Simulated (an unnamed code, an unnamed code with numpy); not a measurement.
# MgO: Seebeck coefficient, 600 K against p-type doping, fitted and tested on a withheld row

System: MgO, 1 Mg and 1 O in the cell, space group P-6m2. Cell as run: a = 2.909, b = 2.909, c = 2.657 Å, angles 90.0, 90.0, 120.0°, 2 atoms. From the study “Band extrema and thermoelectric coefficients of MgO”.

Method: DFT PBEsol, scalar-relativistic, plane waves, norm-conserving pseudopotentials (unnamed code). Settings shared by all rows: cutoff 1142.88 eV. Semilocal functionals usually give gaps that are too small, and light masses that are too light along with them.

Boltzmann transport in rigid bands with a constant relaxation time, without phonon drag. Mean of the diagonal.

Computed values, one withheld:

```
p-type doping (cm⁻³)  Seebeck coefficient, 600 K (μV/K)
            1.000e17                             1062.0
            1.000e18                              863.6
            3.000e18                              768.9
            1.000e19                              665.2
            3.000e19                              570.6
            1.000e20                              467.2
            3.000e20                                  ?
            1.000e21                              272.4
```

**Question.** Fit the rows given and predict the Seebeck coefficient, 600 K at p-type doping = 3.000e20 cm⁻³.

**Law.** For a non-degenerate semiconductor the Seebeck coefficient moves by (k/e) ln 10 = 198 μV/K for each decade of carriers, a straight line in log10 n. Only rows with |S| over 200 μV/K (a picked bound, near the onset of degeneracy) and past any maximum of |S| are used. In symbols, S = c0 + c1 log10 n, with Seebeck coefficient, 600 K in μV/K.

**Fit.** Least squares on 7 rows: the means are 18.9934 for log10 n and 667.129 for the value; the sums about the means are Sxx = 10.5008 and Sxy = -2074.87. So c1 = Sxy/Sxx = -197.593 and c0 = 667.129 − c1 × 18.9934 = 4420.09.

```
p-type doping (cm⁻³)  log10 n  computed      fit  computed − fit
            1.000e17       17    1062.0  1061.01            0.99
            1.000e18       18     863.6   863.42            0.18
            3.000e18   18.477     768.9   769.16           -0.26
            1.000e19       19     665.2   665.82           -0.62
            3.000e19   19.477     570.6   571.57           -0.97
            1.000e20       20     467.2   468.23           -1.03
            1.000e21       21     272.4   270.64            1.76
```

The slope is -198 μV/K a decade, 100 % of the non-degenerate 198.

**Prediction.** At p-type doping = 3.000e20 cm⁻³, log10 n = 20.477, so the law predicts 373.98 μV/K. The computed value is 373.4 μV/K, 0.58 below the prediction (0.2 % of it). The row lies between fitted rows, so this is an interpolation. The miss is smaller than the rms residual of the fit, 0.97.

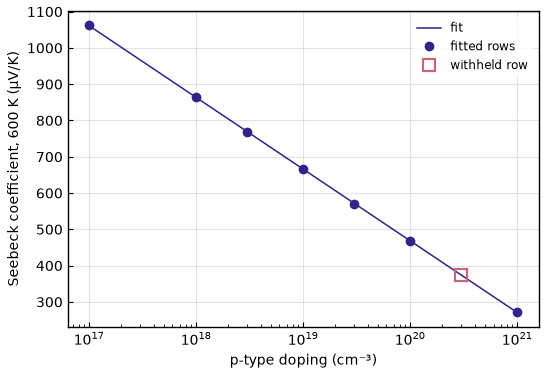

The rows, the fitted law and the withheld row.

Measured cost of this study's runs, whether or not they are used above (unnamed code, PBEsol, MgO, 2 atoms, cutoff 1142.9 eV), all on 4 threads of Arm Neoverse V1, shared host:

| run | k-mesh | dense mesh | runs | wall time |
| --- | --- | --- | --- | --- |
| SCF | 9×9×6 | – | 1 | 1.7 s |
| cell relaxation | 9×9×8 | – | 2 | 5.7 to 9.2 s each |
| SCF, dense-mesh levels and bands, from a saved state | 9×9×8 | 18×18×18 | 1 | 8.9 s |
| SCF and states at listed k-points, from a saved state | 9×9×8 | – | 1 | 4.4 s |

Each time is that of one step. Some steps read the files of earlier runs, which need not all be listed here.

[Launcher and loader lines and one remark on files are left out of these logs.]

[Logs are printed without paths, hosts, clocks, repeated set-up lines and the standing remarks that a program may print on its own settings, such as how far it seeks lower states.]

[Hosts, paths, dates, database ids (printed as entryN), source tags and the programs' standing remarks are cut or masked in the printed files.]
